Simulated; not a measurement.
# ScTiSe4: the cost of one run

Program: an electronic-structure code. Level of theory: DFT PBE, scalar-relativistic, plane waves, PAW. These are calculated values, not measurements.

1 further run of the same task is left out (it didn't finish). Runs told in other sessions of the task aren't counted.

### 1 Starting point

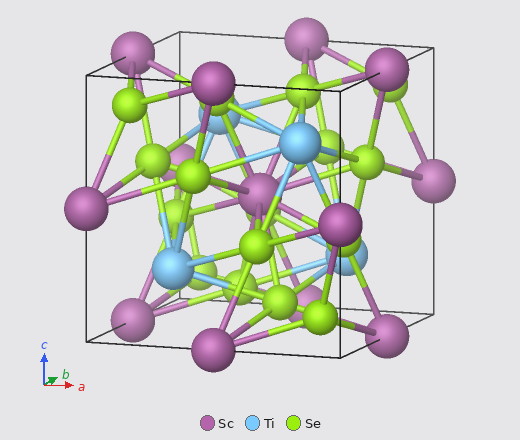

Start, viewed slightly off an axis; scandium pink, titanium blue, selenium green. The cell drawn here is the conventional one.

As a file:

```
CELL_PARAMETERS angstrom
0.00000 4.02228 4.02228
4.02228 0.00000 4.02228
4.02228 4.02228 0.00000
ATOMIC_POSITIONS crystal
Sc 0.50000 0.50000 0.50000
Ti 0.75000 0.75000 0.75000
Se 0.62553 0.12482 0.12482
Se 0.12482 0.62553 0.12482
Se 0.12482 0.12482 0.12482
Se 0.12482 0.12482 0.62553
```

The cell was relaxed beforehand at this level, from a database cell with other species swapped in; it is a trial structure. At a tolerance of 0.05 Å it has space group F-43m (No. 216); it has 21.69 Å³/atom, an uncorrected energy of +0.33 eV/atom over the elements.

### 2 Static run: bands, density of states and charges

Input file input.yaml:

```yaml
crystal:
  lattice:
    - [0.0, 4.02227714, 4.02227714]
    - [4.02227714, 0.0, 4.02227714]
    - [4.02227714, 4.02227714, 0.0]
  atoms:
    - { symbol: Sc, position: [0.5, 0.5, 0.5], spin: 0.73 }
    - { symbol: Ti, position: [0.75, 0.75, 0.75], spin: 2.2 }
    - { symbol: Se, position: [0.625531686, 0.1248227713, 0.1248227713] }
    - { symbol: Se, position: [0.1248227713, 0.625531686, 0.1248227713] }
    - { symbol: Se, position: [0.1248227713, 0.1248227713, 0.1248227713] }
    - { symbol: Se, position: [0.1248227713, 0.1248227713, 0.625531686] }
basis:
  ecutwfc: 420
kpoints:
  mp_grid: { grid: [8, 8, 8] }
  band_path:
    path:
      - [[0.0, 0.0, 0.0], [-0.5, -0.5, 0.0], [-0.375, -0.375, 0.25]]
      - [[-0.375, 0.0, 0.375], [0.0, 0.0, 0.0], [0.0, 0.0, 0.5], [-0.5, -0.25, 0.25], [-0.5, -0.5, 0.0]]
    npoints: 14
hamiltonian:
  xc: pbe
scf:
  occupations: { method: gaussian, width: 0.1 }
  n_extra_bands: 15
output:
  forces: true
  stress: true
  eigenvalues: true
  populations: true
  dos: { projected: true, de: 0.02, nscf_kmesh: { grid: [10, 10, 10] } }
  bader: true
  write_density: true
  write_potential: true
  elf: true
  volumetric_format: npy
magnetization:
  spin_polarized: true
checkpoint:
  read: start.run
  write: ck
  compress: false
  write_wavefunctions: false
  write_every: 100000
```

The run is started by

```bash
$ dft run input.yaml --threads 1 --pin off --max-ram 2560MiB --backend cpu --events-out ev --progress --plain --runs-dir out
```

**Question.** How long does this run take on 1 thread of Intel Xeon at 2.50GHz (Skylake/Cascade Lake), shared host, and how much memory does it need?

About 4.4 min, with a peak of 0.89 GiB.
